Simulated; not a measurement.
Si$_{15}$PC$_{16}$ (charge +1): geometry relaxation (part 1 of 2)

The run: geometry relaxation of Si$_{15}$PC$_{16}$ (defect cell, 32 atoms in the cell, total charge +1). Method and program: DFT, PBE, plane waves, PAW, no spin polarisation.

The structure derives from a Materials Project entry. It belongs to a series of runs on one base structure; here: P on a Si site (b), charge +1, atoms relaxed at the host's cell.

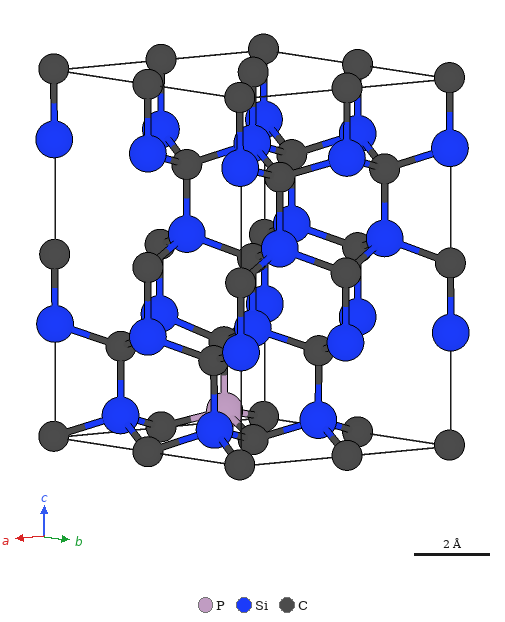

Figure 1. The input geometry (ball-and-stick view of the cell of the calculation, seen at an oblique angle). Near neighbours in the crystal (not all of them lie inside the picture): P has 4 C at 1.79 to 1.89 Å; Si has 4 C at 1.86 to 1.97 Å; C has 1 P at 1.79 to 1.89 Å and 3 Si at 1.86 to 1.97 Å; C has 4 Si at 1.87 to 1.97 Å.

Summary

```csv
quantity,value
outcome,converged
electrons treated,128
free energy,−14303.9178 eV
Fermi energy,10.578 eV
gap on the k-point mesh,1.81 eV
final volume,335.93 Å³
largest force (length of the vector) at the end,0.012 eV/Å
hardware,"4 threads of Intel Xeon @ 2.50GHz (Skylake/Cascade Lake), 189 GiB of memory available, shared host"
wall time,14 s (CPU time 39 s)
peak memory,0.49 GiB
```

Notes

Settings chosen away from the usual ones: P on a Si site (b), charge +1, atoms relaxed at the host's cell. These settings are looser than, or depart from, a standard set-up, so the numbers are not reference values for this system. The k-point mesh is coarse (a preliminary or cheap run), so energies and forces are approximate.

Input
```yaml
crystal:
  lattice:
    - [3.0941201777, -5.3591733641, 0.0]
    - [-6.1882403654, 5.8e-09, 0.0]
    - [0.0, 0.0, -10.1293391947]
  atoms:
    - { symbol: P, position: [0.3380962107, 0.1650059612, 0.0508668909] }
    - { symbol: Si, position: [0.8320927299, 0.162348933, 0.0639295932] }
    - { symbol: Si, position: [0.3377590745, 0.6680466343, 0.0639205913] }
    - { symbol: Si, position: [0.8320854188, 0.6680755121, 0.0639099426] }
    - { symbol: Si, position: [0.1671535555, 0.3330105803, 0.5619441212] }
    - { symbol: Si, position: [0.6676481587, 0.3330050973, 0.5619509132] }
    - { symbol: Si, position: [0.1671439198, 0.8325031659, 0.5619555589] }
    - { symbol: Si, position: [0.6673254463, 0.8328365575, 0.5611199039] }
    - { symbol: Si, position: [0.5013541168, 0.5009185273, 0.3093286288] }
    - { symbol: Si, position: [1.0006461639, 0.4994942986, 0.3131860249] }
    - { symbol: Si, position: [0.5013699639, 0.9987804257, 0.3093304639] }
    - { symbol: Si, position: [0.9992308585, 0.9987915166, 0.3093235045] }
    - { symbol: Si, position: [0.0064938443, 0.0024195874, 0.8120591196] }
    - { symbol: Si, position: [0.497747189, 0.002387226, 0.812055351] }
    - { symbol: Si, position: [0.0006316357, 0.4994929712, 0.8117853112] }
    - { symbol: Si, position: [0.4977189359, 0.4936450858, 0.8120652237] }
    - { symbol: C, position: [0.3360096306, 0.1588127109, 0.2373418621] }
    - { symbol: C, position: [0.8342744135, 0.1667233996, 0.2524308071] }
    - { symbol: C, position: [0.333411684, 0.6658715708, 0.2524252067] }
    - { symbol: C, position: [0.8342529942, 0.6658901028, 0.2524368727] }
    - { symbol: C, position: [0.1671268572, 0.3330195912, 0.7511074024] }
    - { symbol: C, position: [0.6676631548, 0.3330035239, 0.7511197713] }
    - { symbol: C, position: [0.1671340151, 0.8324640797, 0.7511297394] }
    - { symbol: C, position: [0.6673308039, 0.8328064638, 0.755394792] }
    - { symbol: C, position: [0.0023964257, 0.0003745544, 0.4990733001] }
    - { symbol: C, position: [0.4997803502, 0.0003584439, 0.4990831069] }
    - { symbol: C, position: [0.0006447801, 0.4995069125, 0.5018952257] }
    - { symbol: C, position: [0.4997812771, 0.4977636954, 0.499076266] }
    - { symbol: C, position: [0.4982828168, 0.0039133571, 1.0025229348] }
    - { symbol: C, position: [1.0104264482, 0.0043576964, 1.0043858906] }
    - { symbol: C, position: [0.4934604252, 0.4938464042, 1.0056759243] }
    - { symbol: C, position: [1.0006199073, 0.4994705943, 1.0003681373] }
  host:
    lattice:
      - [3.0941201827, -2.9e-09, 0.0]
      - [-1.5470600888, 2.679586682, 0.0]
      - [0.0, 0.0, 10.1293391947]
    atoms:
      - { symbol: Si, position: [0.6666666667, 0.3333333333, 0.9378441882] }
      - { symbol: Si, position: [0.3333333333, 0.6666666667, 0.4378441882] }
      - { symbol: Si, position: [0.0, 0.0, 0.6878995562] }
      - { symbol: Si, position: [0.0, 0.0, 0.1878995562] }
      - { symbol: C, position: [0.6666666667, 0.3333333333, 0.7498074459] }
      - { symbol: C, position: [0.3333333333, 0.6666666667, 0.2498074459] }
      - { symbol: C, position: [0.0, 0.0, 0.5004478097] }
      - { symbol: C, position: [0.0, 0.0, 0.0004478097] }
total_charge: 1
basis:
  ecutwfc: 420
  xc_grid: 2
kpoints:
  mp_grid: { grid: [1, 1, 1], shift: [0.0, 0.0, 0.0] }
hamiltonian:
  xc: pbe
scf:
  occupations: { method: gaussian, width: 0.01 }
output:
  forces: true
  stress: false
  eigenvalues: true
  charged_corrections:
    defect_position: [0.33333333, 0.16666667, 0.06215581]
    epsilon: [[10.3445, 0.0, 0.0], [0.0, 10.3445, 0.0], [0.0, 0.0, 11.0257]]
relax:
  adjacent_minimum: "off"
  f_tol: 0.025
  max_steps: 45
```

Command:
```bash
dft run input.yaml --threads 4 --pin off --max-ram 8192MiB --backend cpu --events-out ev --progress --plain --runs-dir out
```

The program's output
```
Engine: dft, x86_64-unknown-linux-gnu
Pseudopotentials: kind: paw
Pseudopotential: P, paw, valence charge 5, recommended cutoff 420 eV (normal), P.paw
Pseudopotential: Si, paw, valence charge 4, recommended cutoff 420 eV (normal), Si.paw
Pseudopotential: C, paw, valence charge 4, recommended cutoff 420 eV (normal), C.paw
Functional definition: PBE
  parameter kappa = 0.804
  parameter beta = 0.06672455060314922
  exchange = pbe_x(kappa = kappa, mu = beta*pi^2/3)
  correlation = pbe_c(beta = beta)
Crystal: 32 atoms, lattice volume = 335.928 Å³
Basis set: ecut = 420 eV, 6603 PW (Γ), exchange–correlation on 90×90×144 points (8 copies of the dense FFT grid, shifted against one another)
Bands: 96, of which v1, the nominal top of the filled ones, is band 64 counted from 1 (63 counted from 0)
Symmetry: 1 space group operations
Space group: P1 (ITA 1), of the structure as read, at distance tolerance 7.0e-5 Å
k-points: 1
Non-local potential: P, projectors of the file, l = 0: 2, l = 1: 2, l = 2: 2
Non-local potential: Si, projectors of the file, l = 0: 2, l = 1: 2, l = 2: 2
Non-local potential: C, projectors of the file, l = 0: 2, l = 1: 2, l = 2: 1
PAW form: soft (Blöchl's): semilocal exchange-correlation on the pseudo side does not see the compensation charge
PAW one-centre angular grid: P, 110 points (default); XC on 64 Gauss nodes
PAW one-centre angular grid: Si, 110 points (default); XC on 64 Gauss nodes
PAW one-centre angular grid: C, 110 points (default); XC on 64 Gauss nodes
Initial density: superposition of atomic densities (neutral atoms scaled as one to the charged cell's electrons: chi_scale 0, normalization atom), corrected by the library's trained network
Initial wavefunctions: pseudopotential atomic-orbital guess
Functional: x = pbe(κ = 0.804, μ = 0.2195149727645171), c = pbe(β = 0.06672455060314922)
SCF iter   1: F=—  HF=-14304.044401 eV  |F-HF|=—  |Δ(HF+E_count)|=         —  Δρ=2.45e-2  dr2=2.12e0  ethr=1.77e-3  ⟨swp⟩=7.0  Hψ=443  notcnv=0  defer=16
preconditioner: auto → Resta (q_TF=auto, 2.323 Å⁻¹)  ε∞=5.4  [insulator: Δε(μ)=1.367 eV  Ē_g=10.983 eV  σ=0.010 eV  W_gap=1.00  n_scr=66 (ndim 8)  ℏωp=22.9 eV  f_vac=0.000  D(μ)=0.00/eV (n_scr^D=0)  ε∞_Penn≈5.4]
SCF iter   2: F=—  HF=-14303.490415 eV  |F-HF|=—  |Δ(HF+E_count)|=   5.54e-1  Δρ=9.98e-3  dr2=2.79e-1  ethr=1.66e-3  ⟨swp⟩=3.0  Hψ=178  notcnv=0  defer=24
SCF iter   3: F=—  HF=-14303.447605 eV  |F-HF|=—  |Δ(HF+E_count)|=   4.28e-2  Δρ=3.42e-3  dr2=2.99e-2  ethr=2.18e-4  ⟨swp⟩=3.0  Hψ=142  notcnv=0  defer=25
SCF iter   4: F=—  HF=-14303.451881 eV  |F-HF|=—  |Δ(HF+E_count)|=   4.28e-3  Δρ=4.10e-4  dr2=5.24e-4  ethr=2.34e-5  ⟨swp⟩=4.0  Hψ=143  notcnv=0  defer=25
SCF iter   5: F=—  HF=-14303.452397 eV  |F-HF|=—  |Δ(HF+E_count)|=   5.16e-4  Δρ=1.34e-4  dr2=6.80e-5  ethr=4.09e-7  ⟨swp⟩=2.0  Hψ=167  notcnv=0  defer=25
SCF iter   6: F=-14303.452428 eV  HF=-14303.452430 eV  |F-HF|=1.36e-6  |Δ(HF+E_count)|=   3.25e-5  Δρ=4.04e-5  dr2=6.03e-6  ethr=1.22e-8  ⟨swp⟩=15.0  Hψ=678  notcnv=0
SCF 1 converged in 6 iterations: F = -14303.452428 eV  dr2 = 6.03e-6
  greatest PAW one-centre occupation: 0.738 electrons in one spin orbital (limit 2), on the P atom at site 0 (counted from 0), in its partial waves of l = 0
relax step   1: F+E_penalty+E_count = -14303.45242843 eV  Δ(F+E_penalty+E_count) = +0.000e0 eV  max|allowed force component| = 3.188e0 eV/Å  Δτ_max = 0.0000 Å  (6 SCF iters, dr2 threshold 1.56e-5 eV, accepted)
Initial density: handed on by an earlier stage of this run
Initial wavefunctions: those handed on with the density
iter 1 solved again at ethr=1.91e-4 eV; its pass at ethr=3.10e-3 eV (dr2=2.45e-1 eV) is discarded
SCF iter   1: F=—  HF=-14303.926586 eV  |F-HF|=—  |Δ(HF+E_count)|=         —  Δρ=8.90e-3  dr2=2.51e-1  ethr=1.91e-4  ⟨swp⟩=1.0  Hψ=355  notcnv=0  defer=25
preconditioner: auto → Resta (q_TF=auto, 2.323 Å⁻¹)  ε∞=5.5  [insulator: Δε(μ)=1.706 eV  Ē_g=10.862 eV  σ=0.010 eV  W_gap=1.00  n_scr=66 (ndim 8)  ℏωp=22.9 eV  f_vac=0.000  D(μ)=0.00/eV (n_scr^D=0)  ε∞_Penn≈5.5]
SCF iter   2: F=—  HF=-14303.873956 eV  |F-HF|=—  |Δ(HF+E_count)|=   5.26e-2  Δρ=4.44e-3  dr2=5.91e-2  ethr=1.91e-4  ⟨swp⟩=2.0  Hψ=113  notcnv=0  defer=25
SCF iter   3: F=—  HF=-14303.861656 eV  |F-HF|=—  |Δ(HF+E_count)|=   1.23e-2  Δρ=8.61e-4  dr2=2.27e-3  ethr=4.61e-5  ⟨swp⟩=3.0  Hψ=137  notcnv=0  defer=25
SCF iter   4: F=—  HF=-14303.861644 eV  |F-HF|=—  |Δ(HF+E_count)|=   1.26e-5  Δρ=2.39e-4  dr2=2.69e-4  ethr=1.77e-6  ⟨swp⟩=2.0  Hψ=139  notcnv=0  defer=25
SCF iter   5: F=-14303.861667 eV  HF=-14303.861661 eV  |F-HF|=6.19e-6  |Δ(HF+E_count)|=   1.74e-5  Δρ=5.88e-5  dr2=1.02e-5  ethr=7.81e-8  ⟨swp⟩=12.0  Hψ=638  notcnv=0
SCF 2 converged in 5 iterations: F = -14303.861667 eV  dr2 = 1.02e-5
  greatest PAW one-centre occupation: 0.740 electrons in one spin orbital (limit 2), on the P atom at site 0 (counted from 0), in its partial waves of l = 0
relax step   2: F+E_penalty+E_count = -14303.86166742 eV  Δ(F+E_penalty+E_count) = -4.092e-1 eV  max|allowed force component| = 7.185e-1 eV/Å  Δτ_max = 0.1318 Å  (5 SCF iters, dr2 threshold 1.00e-4 eV, accepted)
SCF iter   1: F=—  HF=-14303.937486 eV  |F-HF|=—  |Δ(HF+E_count)|=         —  Δρ=4.52e-3  dr2=9.57e-2  ethr=2.32e-4  ⟨swp⟩=4.0  Hψ=205  notcnv=0  defer=26
preconditioner: auto → Resta (q_TF=auto, 2.323 Å⁻¹)  ε∞=5.4  [insulator: Δε(μ)=1.787 eV  Ē_g=10.870 eV  σ=0.010 eV  W_gap=1.00  n_scr=66 (ndim 8)  ℏωp=22.9 eV  f_vac=0.000  D(μ)=0.00/eV (n_scr^D=0)  ε∞_Penn≈5.4]
SCF iter   2: F=—  HF=-14303.913647 eV  |F-HF|=—  |Δ(HF+E_count)|=   2.38e-2  Δρ=1.97e-3  dr2=1.36e-2  ethr=7.48e-5  ⟨swp⟩=2.0  Hψ=114  notcnv=0  defer=26
SCF iter   3: F=—  HF=-14303.909701 eV  |F-HF|=—  |Δ(HF+E_count)|=   3.95e-3  Δρ=3.33e-4  dr2=2.79e-4  ethr=1.06e-5  ⟨swp⟩=3.0  Hψ=135  notcnv=0  defer=26
SCF iter   4: F=—  HF=-14303.909700 eV  |F-HF|=—  |Δ(HF+E_count)|=   9.38e-7  Δρ=9.91e-5  dr2=3.25e-5  ethr=2.18e-7  ⟨swp⟩=2.0  Hψ=131  notcnv=0  defer=26
SCF iter   5: F=-14303.909704 eV  HF=-14303.909703 eV  |F-HF|=6.19e-7  |Δ(HF+E_count)|=   3.04e-6  Δρ=2.71e-5  dr2=2.38e-6  ethr=2.52e-8  ⟨swp⟩=13.0  Hψ=524  notcnv=0
SCF 3 converged in 5 iterations: F = -14303.909704 eV  dr2 = 2.38e-6
  greatest PAW one-centre occupation: 0.742 electrons in one spin orbital (limit 2), on the P atom at site 0 (counted from 0), in its partial waves of l = 0
relax step   3: F+E_penalty+E_count = -14303.90970360 eV  Δ(F+E_penalty+E_count) = -4.804e-2 eV  max|allowed force component| = 2.785e-1 eV/Å  Δτ_max = 0.0492 Å  (5 SCF iters, dr2 threshold 3.23e-5 eV, accepted)
SCF iter   1: F=—  HF=-14303.923106 eV  |F-HF|=—  |Δ(HF+E_count)|=         —  Δρ=2.81e-3  dr2=3.37e-2  ethr=3.13e-4  ⟨swp⟩=3.0  Hψ=159  notcnv=0  defer=26
preconditioner: auto → Resta (q_TF=auto, 2.323 Å⁻¹)  ε∞=5.4  [insulator: Δε(μ)=1.829 eV  Ē_g=10.867 eV  σ=0.010 eV  W_gap=1.00  n_scr=66 (ndim 8)  ℏωp=22.9 eV  f_vac=0.000  D(μ)=0.00/eV (n_scr^D=0)  ε∞_Penn≈5.4]
SCF iter   2: F=—  HF=-14303.914015 eV  |F-HF|=—  |Δ(HF+E_count)|=   9.09e-3  Δρ=1.27e-3  dr2=6.44e-3  ethr=2.63e-5  ⟨swp⟩=2.0  Hψ=115  notcnv=0  defer=26
SCF iter   3: F=—  HF=-14303.911990 eV  |F-HF|=—  |Δ(HF+E_count)|=   2.03e-3  Δρ=2.10e-4  dr2=1.32e-4  ethr=5.03e-6  ⟨swp⟩=2.0  Hψ=128  notcnv=0  defer=26
SCF iter   4: F=—  HF=-14303.911895 eV  |F-HF|=—  |Δ(HF+E_count)|=   9.51e-5  Δρ=7.02e-5  dr2=2.03e-5  ethr=1.03e-7  ⟨swp⟩=2.0  Hψ=131  notcnv=0  defer=26
SCF iter   5: F=-14303.911896 eV  HF=-14303.911895 eV  |F-HF|=9.01e-8  |Δ(HF+E_count)|=   7.91e-7  Δρ=1.52e-5  dr2=1.08e-6  ethr=3.79e-9  ⟨swp⟩=13.0  Hψ=563  notcnv=0
SCF 4 converged in 5 iterations: F = -14303.911896 eV  dr2 = 1.08e-6
  greatest PAW one-centre occupation: 0.741 electrons in one spin orbital (limit 2), on the P atom at site 0 (counted from 0), in its partial waves of l = 0
relax step   4: F+E_penalty+E_count = -14303.91189553 eV  Δ(F+E_penalty+E_count) = -2.192e-3 eV  max|allowed force component| = 1.890e-1 eV/Å  Δτ_max = 0.0185 Å  (5 SCF iters, dr2 threshold 4.85e-6 eV, accepted)
SCF iter   1: F=—  HF=-14303.919200 eV  |F-HF|=—  |Δ(HF+E_count)|=         —  Δρ=1.03e-3  dr2=3.75e-3  ethr=5.69e-5  ⟨swp⟩=3.0  Hψ=161  notcnv=0  defer=26
preconditioner: auto → Resta (q_TF=auto, 2.323 Å⁻¹)  ε∞=5.5  [insulator: Δε(μ)=1.819 eV  Ē_g=10.866 eV  σ=0.010 eV  W_gap=1.00  n_scr=66 (ndim 8)  ℏωp=22.9 eV  f_vac=0.000  D(μ)=0.00/eV (n_scr^D=0)  ε∞_Penn≈5.5]
SCF iter   2: F=—  HF=-14303.918099 eV  |F-HF|=—  |Δ(HF+E_count)|=   1.10e-3  Δρ=4.86e-4  dr2=8.66e-4  ethr=2.93e-6  ⟨swp⟩=3.0  Hψ=173  notcnv=0  defer=26
SCF iter   3: F=—  HF=-14303.917831 eV  |F-HF|=—  |Δ(HF+E_count)|=   2.68e-4  Δρ=8.79e-5  dr2=2.52e-5  ethr=6.77e-7  ⟨swp⟩=2.0  Hψ=122  notcnv=0  defer=26
SCF iter   4: F=-14303.917827 eV  HF=-14303.917829 eV  |F-HF|=1.26e-6  |Δ(HF+E_count)|=   2.33e-6  Δρ=2.56e-5  dr2=3.64e-6  ethr=4.19e-9  ⟨swp⟩=12.0  Hψ=510  notcnv=0
SCF 5 converged in 4 iterations: F = -14303.917827 eV  dr2 = 3.64e-6
relax step   5: F+E_penalty+E_count = -14303.91782726 eV  Δ(F+E_penalty+E_count) = -5.932e-3 eV  max|allowed force component| = 1.220e-2 eV/Å  Δτ_max = 0.0107 Å  (4 SCF iters, dr2 threshold 5.37e-6 eV, accepted)
iter 1 solved again at ethr=2.85e-9 eV; its pass at ethr=3.10e-3 eV (dr2=3.65e-6 eV) is discarded
SCF iter   1: F=—  HF=-14303.918148 eV  |F-HF|=—  |Δ(HF+E_count)|=         —  Δρ=2.58e-5  dr2=3.66e-6  ethr=2.85e-9  ⟨swp⟩=1.0  Hψ=230  notcnv=0
preconditioner: auto → Resta (q_TF=auto, 2.323 Å⁻¹)  ε∞=5.5  [insulator: Δε(μ)=1.815 eV  Ē_g=10.865 eV  σ=0.010 eV  W_gap=1.00  n_scr=66 (ndim 8)  ℏωp=22.9 eV  f_vac=0.000  D(μ)=0.00/eV (n_scr^D=0)  ε∞_Penn≈5.5]
SCF iter   2: F=—  HF=-14303.917828 eV  |F-HF|=—  |Δ(HF+E_count)|=   3.19e-4  Δρ=1.65e-5  dr2=1.39e-6  ethr=2.85e-9  ⟨swp⟩=2.0  Hψ=115  notcnv=0
SCF iter   3: F=—  HF=-14303.917828 eV  |F-HF|=—  |Δ(HF+E_count)|=   9.20e-8  Δρ=4.66e-6  dr2=1.21e-7  ethr=1.09e-9  ⟨swp⟩=2.0  Hψ=118  notcnv=0
SCF iter   4: F=-14303.917829 eV  HF=-14303.917829 eV  |F-HF|=2.00e-9  |Δ(HF+E_count)|=   7.38e-9  Δρ=1.43e-6  dr2=3.88e-9  ethr=7.81e-11  ⟨swp⟩=6.0  Hψ=365  notcnv=0
SCF 6 converged in 4 iterations: F = -14303.917829 eV  dr2 = 3.88e-9
relax step   6: F+E_penalty+E_count = -14303.91782850 eV  Δ(F+E_penalty+E_count) = -1.246e-6 eV  max|allowed force component| = 1.230e-2 eV/Å  Δτ_max = 0.0000 Å  (4 SCF iters, accepted)
```

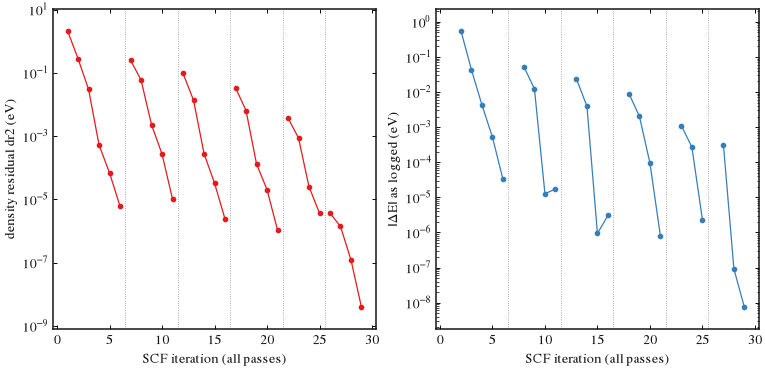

Figure 2. Convergence of the self-consistent field: density residual dr2 and size of the energy change against the SCF iteration. The dotted lines part the SCF passes of the relaxation: geometry steps, rejected trials and re-solves on a re-selected basis. The 6 passes take 4 to 6 iterations each, 29 in all.

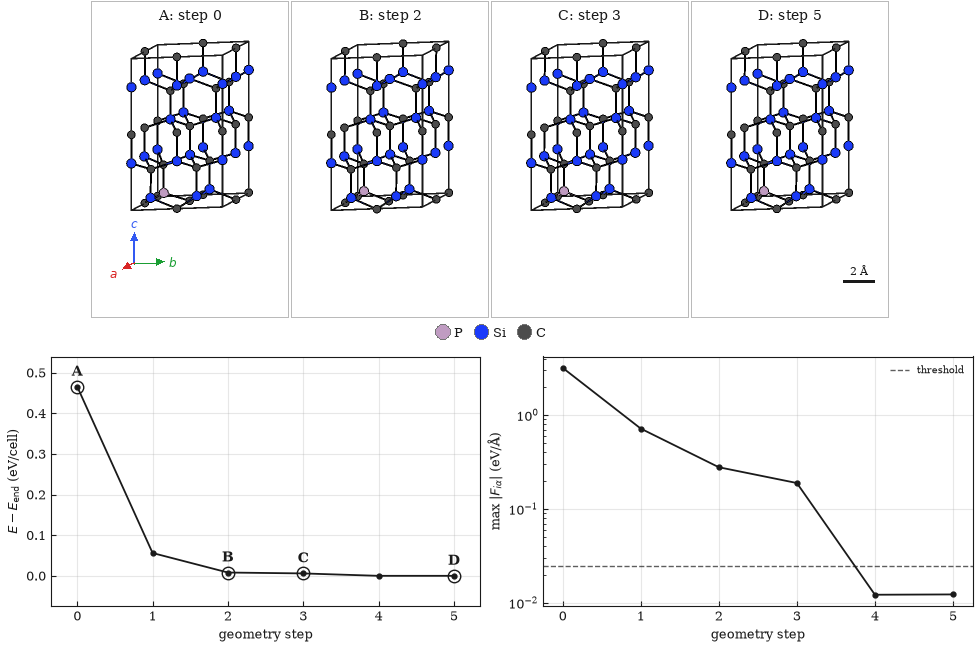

Figure 3. Frames of the relaxation (ball-and-stick view of the cell of the calculation, seen slightly off an axis) above the curves, on which the letters mark them (the first geometry is step 0 here and step 1 in the log).

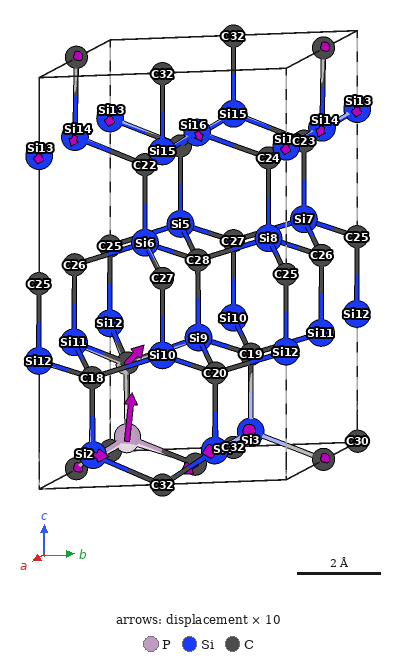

Figure 4. Start (faint) and end (solid) with the displacements as pink arrows, magnified 10 times (ball-and-stick view of the cell of the calculation, seen slightly off an axis). P1 moves most: 0.12 Å. Largest moves by element: P 0.12 Å, C 0.07 Å, Si 0.05 Å. The cell stays as it was. Among the contacts that change: P1–C17 1.889 → 1.818 Å, Si3–C31 1.865 → 1.934 Å, Si11–C17 1.890 → 1.933 Å, Si9–C17 1.973 → 1.933 Å. Among the angles that change: P1–C31–Si16 104.5° → 110.7°, C29–P1–C31 115.1° → 109.7°, P1–C30–Si13 105.6° → 110.7°. After 5 geometry steps the energy has fallen by 0.465 eV per cell of the calculation. The largest force component goes from 3.2 to 0.012 eV/Å. (Atoms are counted from 1 in the order of the input.)

```
SCF converged after 4 iterations
Free energy (F): -14303.917829 eV
Harris-Foulkes:  -14303.917829 eV  (|F-HF|=2.00e-9)
Internal energy: -14303.917829 eV  (E = F + TS)
E sigma→0 (E₀):  -14303.917829 eV
Fermi energy:    10.578244 eV
--- Per-component energies (eV) ---
  E_band       = 478.139692
  E_kinetic    = 2227.586356
  E_local      = -1769.854096  (includes V_loc(G=0)·N_el)
  E_nonlocal   = 813.153668
  E_hartree    = 554.478085
  E_xc         = -1678.156430
  E_vxc        = -1743.508058  (∫ρ·V_xc dr)
  E_paw        = -9853.970492  (= ΣΔE_a)
  E_vpaw       = -158.194503  (= ΣTr[D̂ρ^β])
  E_aug_tail   = 0.000207  (compensation charges beyond the density's cutoff)
  E_ewald      = -4597.155127
  E_smearing   = -0.000000  (= −TS)
  E_closure    = -0.000000  (closes the sum)
  E_deformation_potential = 17.787515  (in the stress; not in F)
  Σ components = -14303.917829   (vs F -14303.917829, Δ=0.00e0)
```
